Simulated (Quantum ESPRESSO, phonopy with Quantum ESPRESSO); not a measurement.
# CaF2 (Fm-3m): a volume series of phonon spectra, part 6 of 8

Which modes of CaF2 drive its thermal expansion?

Measurements to reproduce:
- heat capacity C_P per formula unit 68.7 J/mol/K near room temperature (given in “High-Throughput Prediction of Finite-Temperature Properties using the Quasi-Harmonic Approximation”, 2016, arXiv:1603.06924)

Quantum ESPRESSO 7.5; DFT LDA, scalar-relativistic, plane waves, GBRV ultrasoft pseudopotentials.

So far. Step 5 (Born charges and dielectric tensor): The Born charges sum to zero within 0.0088 e; the rest is removed before use. Acoustic frequencies in this log differ from zero by the error of the sum rule, which ph.x does not impose. Step 6 (Forces on a displaced cell): At this level the gap is 7.35 eV on the k-mesh of the self-consistent run, which can miss the band edges.

## 8. Phonons, V/V0 1

This step: DFT LDA, scalar-relativistic, plane waves, GBRV ultrasoft pseudopotentials (phonopy with Quantum ESPRESSO 4.10.0 / 7.5).

The job ended after 1.9 min (8 threads of Arm Neoverse V2, shared host; 13 min of CPU time).

This step gave:

```
point group                              : m-3m
highest frequency                        : 487.6 cm⁻¹
Debye temperature from the second moment : 525 K
lowest frequency on the path             : 0 cm⁻¹
zero-point energy                        : 0.1507 eV/cell
```

Phonopy, LO-TO term from ph.x's tensors. The phonon branches at the labelled points (cm⁻¹):

| point | branch 1 | branch 2 | branch 3 | branch 4 | branch 5 | branch 6 | branch 7 | branch 8 | branch 9 |
| --- | --- | --- | --- | --- | --- | --- | --- | --- | --- |
| Γ | 0 | 0 | 0 | 279 | 279 | 339 | 339 | 339 | 488 |
| X | 160 | 198 | 198 | 202 | 202 | 335 | 351 | 351 | 405 |
| U | 174 | 189 | 224 | 231 | 251 | 303 | 341 | 346 | 389 |
| jump to K | 174 | 189 | 224 | 231 | 251 | 303 | 341 | 346 | 389 |
| Γ | 0 | 0 | 0 | 279 | 279 | 339 | 339 | 339 | 488 |
| L | 146 | 146 | 276 | 294 | 294 | 302 | 302 | 350 | 354 |
| W | 180 | 191 | 214 | 259 | 259 | 300 | 300 | 374 | 376 |
| X | 160 | 198 | 198 | 202 | 202 | 335 | 351 | 351 | 405 |

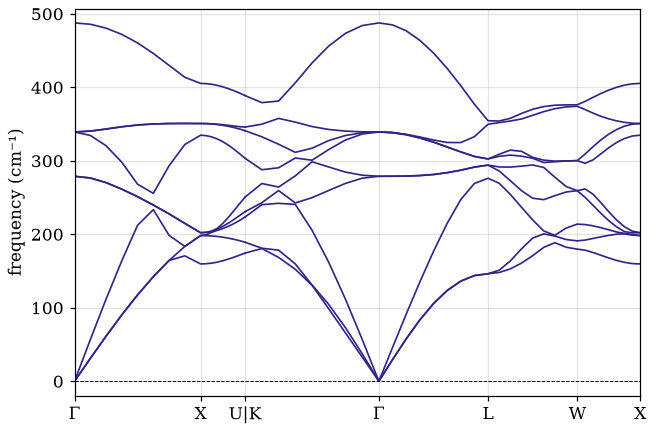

Phonon branches along the path.

Harmonic. Thermo, by row:

| T (K) | F_vib (meV/atom) | S (J/mol-atom/K) | C_V (J/mol-atom/K) |
| --- | --- | --- | --- |
| 0 | 50.22 | 0 | 0 |
| 50 | 50.15 | 0.588 | 1.91 |
| 100 | 49.08 | 4 | 8.98 |
| 150 | 45.77 | 8.82 | 14.75 |
| 200 | 39.95 | 13.58 | 18.21 |
| 250 | 31.78 | 17.89 | 20.27 |
| 300 | 21.5 | 21.7 | 21.54 |
| 350 | 9.36 | 25.09 | 22.36 |
| 400 | -4.44 | 28.11 | 22.93 |
| 450 | -19.73 | 30.84 | 23.33 |
| 500 | -36.36 | 33.31 | 23.62 |
| 550 | -54.22 | 35.58 | 23.84 |
| 600 | -73.2 | 37.66 | 24.01 |
| 650 | -93.22 | 39.59 | 24.15 |
| 700 | -114.2 | 41.38 | 24.25 |
| 750 | -136.1 | 43.06 | 24.34 |
| 800 | -158.8 | 44.63 | 24.41 |
| 850 | -182.3 | 46.11 | 24.47 |
| 900 | -206.6 | 47.51 | 24.52 |
| 950 | -231.6 | 48.84 | 24.56 |
| 1000 | -257.2 | 50.1 | 24.6 |

The modes has structure finer than the step of the table below, so its rows give means over 50 cm⁻¹, whole bins alone (the curve runs from -10 to 511 cm⁻¹). Peaks (cm⁻¹: height): Ca 163.6: 0.0155, 252.1: 0.0159, 294.7: 0.0209; F 183.3: 0.0238, 347.1: 0.0504.

Phonopy on the run's constants, 19x19x19 mesh, Gaussian sigma 3.7 cm⁻¹. Table of modes by wavenumber; means over each step; values in 1/cm⁻¹/cell:

| wavenumber (cm⁻¹) | Ca | F |
| --- | --- | --- |
| 50 | 6.0e-4 | 5.3e-4 |
| 100 | 0.00300 | 0.00228 |
| 150 | 0.0120 | 0.00834 |
| 200 | 0.0102 | 0.0173 |
| 250 | 0.0138 | 0.0232 |
| 300 | 0.0134 | 0.0240 |
| 350 | 0.00239 | 0.0310 |
| 400 | 0.00242 | 0.0103 |
| 450 | 0.00199 | 0.00282 |

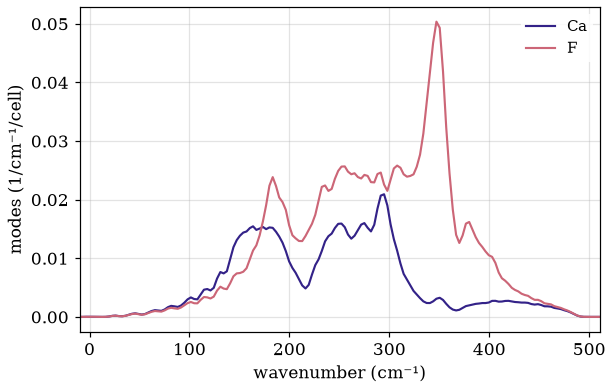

Modes against wavenumber.

No LO-TO term. The modes at Γ (shares of kinetic energy by element, %):

| mode | frequency (cm⁻¹) | symmetry | Ca % | F % |
| --- | --- | --- | --- | --- |
| 1 | 0.0 | T1u | 51 | 49 |
| 2 | 0.0 | T1u | 51 | 49 |
| 3 | 0.0 | T1u | 51 | 49 |
| 4 | 278.9 | T1u | 49 | 51 |
| 5 | 278.9 | T1u | 49 | 51 |
| 6 | 278.9 | T1u | 49 | 51 |
| 7 | 339.2 | T2g | 0 | 100 |
| 8 | 339.2 | T2g | 0 | 100 |
| 9 | 339.2 | T2g | 0 | 100 |

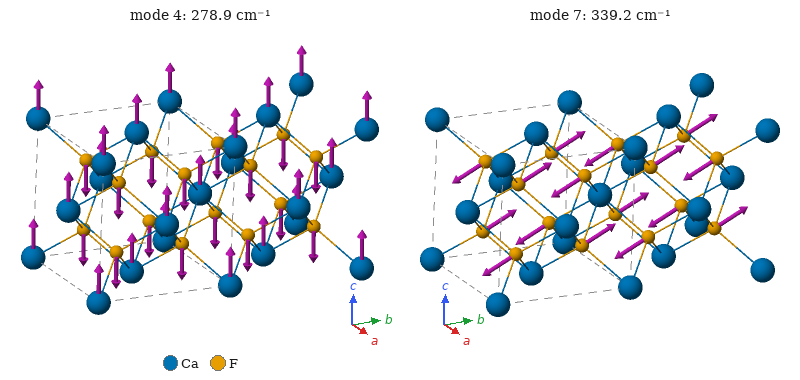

Displacement patterns of modes 4 and 7 at Γ; arrows are exaggerated. 1×2×1 conventional cells are drawn. Some periodic images of atoms are drawn too.

No mode is imaginary beyond numerical noise along the path.

The time given is that of the 2 pw.x runs on displaced cells behind this step.

## 9. Ground state at this cell, V/V0 1.015

A tight ground state at this cell gives the energy of this member; its pressure is the stress at this cutoff, which can carry an offset from the finite basis.

This step: DFT LDA, scalar-relativistic, plane waves, GBRV ultrasoft pseudopotentials (Quantum ESPRESSO 7.5).

System of this step: CaF2. It takes space group Fm-3m (No. 225, cubic). The conventional cell has a = 5.353 Å, b = 5.353 Å, c = 5.353 Å, α = 90.00°, β = 90.00°, γ = 90.00°. Ca has 8 F at 2.32 Å nearest. F has 4 Ca at 2.32 Å nearest. Farther neighbours and most contacts between anions are not listed.

Input file scf.in:

```
&control
   calculation = 'scf'
   prefix = 'x'
   outdir = './tmp'
   pseudo_dir = './pseudo'
   tprnfor = .true.
   tstress = .true.
/
&system
   ibrav = 0
   nat = 3
   ntyp = 2
   ecutwfc = 45.0
   ecutrho = 270.0
   occupations = 'fixed'
   nbnd = 14
/
&electrons
   conv_thr = 1.0d-12
   mixing_beta = 0.7
   electron_maxstep = 100
/
ATOMIC_SPECIES
 Ca     40.0780  Ca.upf
 F      18.9984  F.upf
CELL_PARAMETERS angstrom
     0.000000000    2.676282770    2.676282770
     2.676282770    0.000000000    2.676282770
     2.676282770    2.676282770    0.000000000
ATOMIC_POSITIONS crystal
 Ca     0.000000000   0.000000000   0.000000000
 F      0.250000000   0.250000000   0.250000000
 F      0.750000000   0.750000000   0.750000000
K_POINTS automatic
 4 4 4 0 0 0
```

Run with:

```sh
$ OMP_NUM_THREADS=1 mpirun -n 8 pw.x -nk 8 -in scf.in > scf.out
```

What it wrote:

```text
[banner, memory and clock lines left out]
Program PWSCF v.7.5

     Message from routine setup:
     using ibrav=0 with symmetry is DISCOURAGED, use correct ibrav instead

     G-vector sticks info

     bravais-lattice index     =            0
     lattice parameter (alat)  =       7.1523  a.u.
     unit-cell volume          =     258.7156 (a.u.)^3
     number of atoms/cell      =            3
     number of atomic types    =            2
     number of electrons       =        24.00
[...]
atom    3 type  2   force =     0.00000000    0.00000000    0.00000000

     Total force =     0.000000     Total SCF correction =     0.000000

     Computing stress (Cartesian axis) and pressure

          total   stress  (Ry/bohr**3)                   (kbar)     P=      -14.71
[...]
0.00000000  -0.00009997   0.00000000            0.00      -14.71        0.00
   0.00000000   0.00000000  -0.00009997            0.00        0.00      -14.71

     XML data file, charge density, pseudopotentials, collected wavefunctions
[key lines of the parts left out:]
!    total energy              =    -172.59418090 Ry
convergence has been achieved in  11 iterations
```

Wall time 1.4 s (8 MPI ranks); 10 s of CPU time.

At this level the gap is 7.26 eV on the k-mesh of the self-consistent run, which can miss the band edges.

## 10. Zone-centre response

In a polar crystal the Born charges and ε∞ give the long-range dipole term that a finite supercell misses. They are those of this k-mesh and were not tested on a denser one; where the gap is small they converge slowly, and the LO modes with them.

Input file ph.in:

```
phonons
&inputph
   prefix = 'x'
   outdir = './tmp'
   fildyn = 'x.dyn'
   tr2_ph = 1.0d-18
   epsil = .true.
/
0.000000000 0.000000000 0.000000000
```

scf.in is that of step 9.

Run with:

```sh
$ OMP_NUM_THREADS=1 mpirun -n 8 ph.x -nk 8 -in ph.in > ph.out
```

What it wrote:

```text
[banner, memory and clock lines left out]
Program PHONON v.7.5

     ./tmp/x.save/

     IMPORTANT: XC functional enforced from input :
     Exchange-correlation= PZ
                           (   1   1   0   0   0   0   0)
     Any further DFT definition will be discarded
     Please, verify this is what you really want

     G-vector sticks info

     Check: negative core charge=   -0.000002
     Reading collected, re-writing distributed wavefunctions in ./tmp/

     Number and degeneracy of irreps per q-point
       N         xq(1)         xq(2)         xq(3)   N irreps
[...]
freq (    1) =      -0.413407 [THz] =     -13.789783 [cm-1]
     freq (    2) =      -0.413407 [THz] =     -13.789783 [cm-1]
     freq (    3) =      -0.413407 [THz] =     -13.789783 [cm-1]
[...]
freq (    8) =       9.907074 [THz] =     330.464402 [cm-1]
     freq (    9) =       9.907074 [THz] =     330.464402 [cm-1]
 **************************************************************************

     Mode symmetry, O_h (m-3m)  point group:

     freq (   1-   3) =        -13.8  [cm-1]   --> T_1u G_15  G_4- I
     freq (   4-   6) =        267.7  [cm-1]   --> T_1u G_15  G_4- I
     freq (   7-   9) =        330.5  [cm-1]   --> T_2g G_25' G_5+ R
```

It took 17 s on 8 MPI ranks.

The Born charges sum to zero within 0.0087 e; the rest is removed before use. Acoustic frequencies in this log differ from zero by the error of the sum rule, which ph.x does not impose.

## 11. Forces on a displaced cell

One atom (for the harmonic constants) or a pair of atoms (for the cubic ones) is moved by a few hundredths of an ångström; the forces on all atoms give a column of force constants. The threshold is tight because the forces are small.

System of this step: CaF2. Symmetry: Imm2, No. 44, orthorhombic system. Conventional cell: a = 7.570 Å, b = 10.705 Å, c = 7.570 Å, α = 90.00°, β = 90.00°, γ = 90.00°. Nearest to Ca lie 8 F at 2.30 to 2.33 Å. Nearest to Ca lie 8 F at 2.32 Å. F has 4 Ca at 2.30 to 2.32 Å nearest. Farther neighbours and most contacts between anions are not listed.

Input file disp-00001.in:

```
&control
   calculation = 'scf'
   prefix = 'x'
   outdir = './tmp'
   pseudo_dir = './pseudo'
   tprnfor = .true.
   disk_io = 'none'
/
&system
   ibrav = 0
   nat = 24
   ntyp = 2
   ecutwfc = 45.0
   ecutrho = 270.0
   occupations = 'fixed'
   nbnd = 98
/
&electrons
   conv_thr = 1.0d-11
   mixing_beta = 0.7
   electron_maxstep = 100
/
ATOMIC_SPECIES
 Ca     40.0780  Ca.upf
 F      18.9984  F.upf
CELL_PARAMETERS angstrom
     0.000000000    5.352565539    5.352565539
     5.352565539    0.000000000    5.352565539
     5.352565539    5.352565539    0.000000000
ATOMIC_POSITIONS crystal
 Ca     0.002642123   0.000000000   0.000000000
 Ca     0.500000000   0.000000000   0.000000000
 Ca     0.000000000   0.500000000   0.000000000
 Ca     0.500000000   0.500000000   0.000000000
 Ca     0.000000000   0.000000000   0.500000000
 Ca     0.500000000   0.000000000   0.500000000
 Ca     0.000000000   0.500000000   0.500000000
 Ca     0.500000000   0.500000000   0.500000000
 F      0.125000000   0.125000000   0.125000000
 F      0.625000000   0.125000000   0.125000000
 F      0.125000000   0.625000000   0.125000000
 F      0.625000000   0.625000000   0.125000000
 F      0.125000000   0.125000000   0.625000000
 F      0.625000000   0.125000000   0.625000000
 F      0.125000000   0.625000000   0.625000000
 F      0.625000000   0.625000000   0.625000000
 F      0.375000000   0.375000000   0.375000000
 F      0.875000000   0.375000000   0.375000000
 F      0.375000000   0.875000000   0.375000000
 F      0.875000000   0.875000000   0.375000000
 F      0.375000000   0.375000000   0.875000000
 F      0.875000000   0.375000000   0.875000000
 F      0.375000000   0.875000000   0.875000000
 F      0.875000000   0.875000000   0.875000000
K_POINTS automatic
 3 3 3 0 0 0
```

Run with:

```sh
$ OMP_NUM_THREADS=1 mpirun -n 4 pw.x -nk 4 -in disp-00001.in > disp-00001.out
```

What it wrote:

```text
[banner, memory and clock lines left out]
Program PWSCF v.7.5

     Message from routine setup:
     using ibrav=0 with symmetry is DISCOURAGED, use correct ibrav instead

     G-vector sticks info

     bravais-lattice index     =            0
     lattice parameter (alat)  =      14.3046  a.u.
     unit-cell volume          =    2069.7247 (a.u.)^3
     number of atoms/cell      =           24
     number of atomic types    =            2
     number of electrons       =       192.00
[...]
atom    1 type  1   force =    -0.00000000   -0.00471209   -0.00471209
     atom    2 type  1   force =    -0.00000000    0.00161313    0.00161313
     atom    3 type  1   force =     0.00087282   -0.00057283    0.00074016
[...]
atom   23 type  2   force =    -0.00025228    0.00059697    0.00059697
     atom   24 type  2   force =     0.00015883    0.00050078    0.00050078

     Total force =     0.007756     Total SCF correction =     0.000001
     Message from routine punch:
     Nothing written, as per user request (disk_io='none')
[key lines of the parts left out:]
!    total energy              =   -1380.75339184 Ry
convergence has been achieved in  14 iterations
```

It took 83 s on 4 MPI ranks.

## 12. Phonons, V/V0 1.015

This step: DFT LDA, scalar-relativistic, plane waves, GBRV ultrasoft pseudopotentials (phonopy with Quantum ESPRESSO 4.10.0 / 7.5).

The job ended after 1.9 min (8 threads; 13 min of CPU time).

No mode is imaginary beyond numerical noise along the path. The highest zone-centre mode (no LO–TO term) moved by -2.4 % for a volume change of +1.5 %.

The time given is that of the 2 pw.x runs on displaced cells behind this step.

## 13. Ground state at this cell, V/V0 0.985

A tight ground state at this cell gives the energy of this member; its pressure is the stress at this cutoff, which can carry an offset from the finite basis.

This step: DFT LDA, scalar-relativistic, plane waves, GBRV ultrasoft pseudopotentials (Quantum ESPRESSO 7.5).

System of this step: CaF2. The structure is cubic, space group Fm-3m (No. 225). The conventional cell has a = 5.299 Å, b = 5.299 Å, c = 5.299 Å, α = 90.00°, β = 90.00°, γ = 90.00°. Nearest to Ca lie 8 F at 2.29 Å. Nearest to F lie 4 Ca at 2.29 Å. Farther neighbours and most contacts between anions are not listed.

Changes to scf.in since step 10:

```diff
@@ -26,5 +26,5 @@
 CELL_PARAMETERS angstrom
-     0.000000000    2.676282770    2.676282770
-     2.676282770    0.000000000    2.676282770
-     2.676282770    2.676282770    0.000000000
+     0.000000000    2.649651324    2.649651324
+     2.649651324    0.000000000    2.649651324
+     2.649651324    2.649651324    0.000000000
 ATOMIC_POSITIONS crystal
```

Run with:

```sh
$ OMP_NUM_THREADS=1 mpirun -n 8 pw.x -nk 8 -in scf.in > scf.out
```

What it wrote:

```text
[banner, memory and clock lines left out]
Program PWSCF v.7.5

     Message from routine setup:
     using ibrav=0 with symmetry is DISCOURAGED, use correct ibrav instead

     G-vector sticks info

     bravais-lattice index     =            0
     lattice parameter (alat)  =       7.0811  a.u.
     unit-cell volume          =     251.0688 (a.u.)^3
     number of atoms/cell      =            3
     number of atomic types    =            2
     number of electrons       =        24.00
[...]
atom    3 type  2   force =    -0.00000000    0.00000000   -0.00000000

     Total force =     0.000000     Total SCF correction =     0.000000

     Computing stress (Cartesian axis) and pressure

          total   stress  (Ry/bohr**3)                   (kbar)     P=       15.80
[...]
0.00000000   0.00010743   0.00000000            0.00       15.80        0.00
   0.00000000   0.00000000   0.00010743            0.00        0.00       15.80

     XML data file, charge density, pseudopotentials, collected wavefunctions
[key lines of the parts left out:]
!    total energy              =    -172.59415255 Ry
convergence has been achieved in  11 iterations
```

It took 1.4 s on 8 MPI ranks; 10 s of CPU time.

The run ends at a pressure of 1.58 GPa.

## 14. Zone-centre response

In a polar crystal the Born charges and ε∞ give the long-range dipole term that a finite supercell misses. They are those of this k-mesh and were not tested on a denser one; where the gap is small they converge slowly, and the LO modes with them.

ph.in is that of step 10.

scf.in is that of step 13.

Run with:

```sh
$ OMP_NUM_THREADS=1 mpirun -n 8 ph.x -nk 8 -in ph.in > ph.out
```

What it wrote:

```text
[banner, memory and clock lines left out]
Program PHONON v.7.5

     ./tmp/x.save/

     IMPORTANT: XC functional enforced from input :
     Exchange-correlation= PZ
                           (   1   1   0   0   0   0   0)
     Any further DFT definition will be discarded
     Please, verify this is what you really want

     G-vector sticks info

     Check: negative core charge=   -0.000002
     Reading collected, re-writing distributed wavefunctions in ./tmp/

     Number and degeneracy of irreps per q-point
       N         xq(1)         xq(2)         xq(3)   N irreps
[...]
freq (    1) =      -0.322985 [THz] =     -10.773620 [cm-1]
     freq (    2) =      -0.322985 [THz] =     -10.773620 [cm-1]
     freq (    3) =      -0.322985 [THz] =     -10.773620 [cm-1]
[...]
freq (    8) =      10.412909 [THz] =     347.337251 [cm-1]
     freq (    9) =      10.412909 [THz] =     347.337251 [cm-1]
 **************************************************************************

     Mode symmetry, O_h (m-3m)  point group:

     freq (   1-   3) =        -10.8  [cm-1]   --> T_1u G_15  G_4- I
     freq (   4-   6) =        289.3  [cm-1]   --> T_1u G_15  G_4- I
     freq (   7-   9) =        347.3  [cm-1]   --> T_2g G_25' G_5+ R
```

Elapsed: 17 s, on 8 MPI ranks; 2.3 min of CPU time.

The Born charges sum to zero within 0.0087 e; the rest is removed before use. Acoustic frequencies in this log differ from zero by the error of the sum rule, which ph.x does not impose.

## 15. A displaced supercell

One atom (for the harmonic constants) or a pair of atoms (for the cubic ones) is moved by a few hundredths of an ångström; the forces on all atoms give a column of force constants. The threshold is tight because the forces are small.

System of this step: CaF2. Symmetry: Imm2, No. 44, orthorhombic system. The conventional cell has a = 7.494 Å, b = 10.599 Å, c = 7.494 Å, α = 90.00°, β = 90.00°, γ = 90.00°. Ca has 8 F at 2.28 to 2.31 Å nearest. Nearest to Ca lie 8 F at 2.29 Å. Ca has 8 F at 2.29 Å nearest. F has 4 Ca at 2.28 to 2.29 Å nearest. Farther neighbours and most contacts between anions are not listed.

Changes to disp-00001.in since step 11:

```diff
@@ -26,7 +26,7 @@
 CELL_PARAMETERS angstrom
-     0.000000000    5.352565539    5.352565539
-     5.352565539    0.000000000    5.352565539
-     5.352565539    5.352565539    0.000000000
+     0.000000000    5.299302647    5.299302647
+     5.299302647    0.000000000    5.299302647
+     5.299302647    5.299302647    0.000000000
 ATOMIC_POSITIONS crystal
- Ca     0.002642123   0.000000000   0.000000000
+ Ca     0.002668679   0.000000000   0.000000000
  Ca     0.500000000   0.000000000   0.000000000
```

Run with:

```sh
$ OMP_NUM_THREADS=1 mpirun -n 4 pw.x -nk 4 -in disp-00001.in > disp-00001.out
```

What it wrote:

```text
[banner, memory and clock lines left out]
Program PWSCF v.7.5

     Message from routine setup:
     using ibrav=0 with symmetry is DISCOURAGED, use correct ibrav instead

     G-vector sticks info

     bravais-lattice index     =            0
     lattice parameter (alat)  =      14.1623  a.u.
     unit-cell volume          =    2008.5505 (a.u.)^3
     number of atoms/cell      =           24
     number of atomic types    =            2
     number of electrons       =       192.00
[...]
atom    1 type  1   force =     0.00000000   -0.00525718   -0.00525718
     atom    2 type  1   force =    -0.00000000    0.00166796    0.00166796
     atom    3 type  1   force =     0.00090336   -0.00058733    0.00076441
[...]
atom   23 type  2   force =    -0.00040207    0.00073403    0.00073403
     atom   24 type  2   force =     0.00029793    0.00062954    0.00062954

     Total force =     0.008568     Total SCF correction =     0.000001
     Message from routine punch:
     Nothing written, as per user request (disk_io='none')
[key lines of the parts left out:]
!    total energy              =   -1380.75310961 Ry
convergence has been achieved in  14 iterations
```

It took 78 s on 4 MPI ranks.

## 16. Lattice dynamics at this volume, V/V0 0.985

This step: DFT LDA, scalar-relativistic, plane waves, GBRV ultrasoft pseudopotentials (phonopy with Quantum ESPRESSO 4.10.0 / 7.5).

The job ended after 1.9 min (8 threads; 13 min of CPU time).

Phonopy, LO-TO term from ph.x's tensors. Phonon branches along the path, in cm⁻¹:

| point | branch 1 | branch 2 | branch 3 | branch 4 | branch 5 | branch 6 | branch 7 | branch 8 | branch 9 |
| --- | --- | --- | --- | --- | --- | --- | --- | --- | --- |
| Γ | 0 | 0 | 0 | 290 | 290 | 348 | 348 | 348 | 496 |
| X | 168 | 201 | 201 | 210 | 210 | 341 | 361 | 361 | 413 |
| U | 183 | 192 | 232 | 237 | 256 | 311 | 352 | 355 | 397 |
| jump to K | 183 | 192 | 232 | 237 | 256 | 311 | 352 | 355 | 397 |
| Γ | 0 | 0 | 0 | 290 | 290 | 348 | 348 | 348 | 496 |
| L | 147 | 147 | 288 | 302 | 302 | 314 | 314 | 357 | 358 |
| W | 188 | 199 | 218 | 262 | 262 | 311 | 311 | 384 | 384 |
| X | 168 | 201 | 201 | 210 | 210 | 341 | 361 | 361 | 413 |

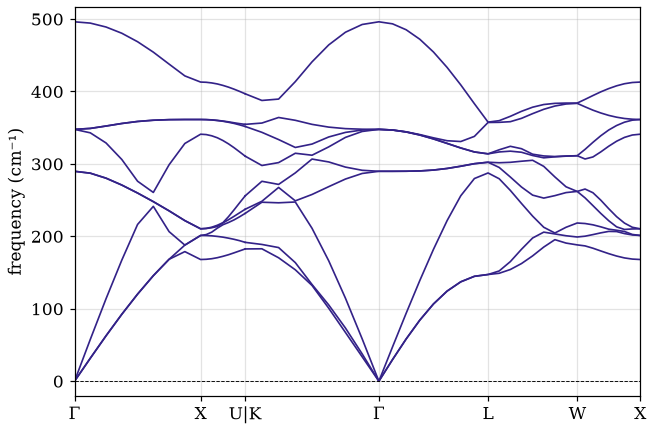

Phonon branches along the path.

No mode is imaginary beyond numerical noise along the path. The highest zone-centre mode (no LO–TO term) moved by +2.5 % for a volume change of -1.5 %.

The time given is that of the 2 pw.x runs on displaced cells behind this step.

(Continued in part 7 of 8.)

[Logs are printed without paths, hosts, clocks, repeated set-up lines and the standing remarks that a program may print on its own settings, such as how far it seeks lower states.]

[Hosts, paths, dates, database ids (printed as entryN), source tags and the programs' standing remarks are cut or masked in the printed files.]

[A step with changed settings may run another functional than the one named; its input shows which.]

[Of the runs on displaced cells, only some may be shown.]
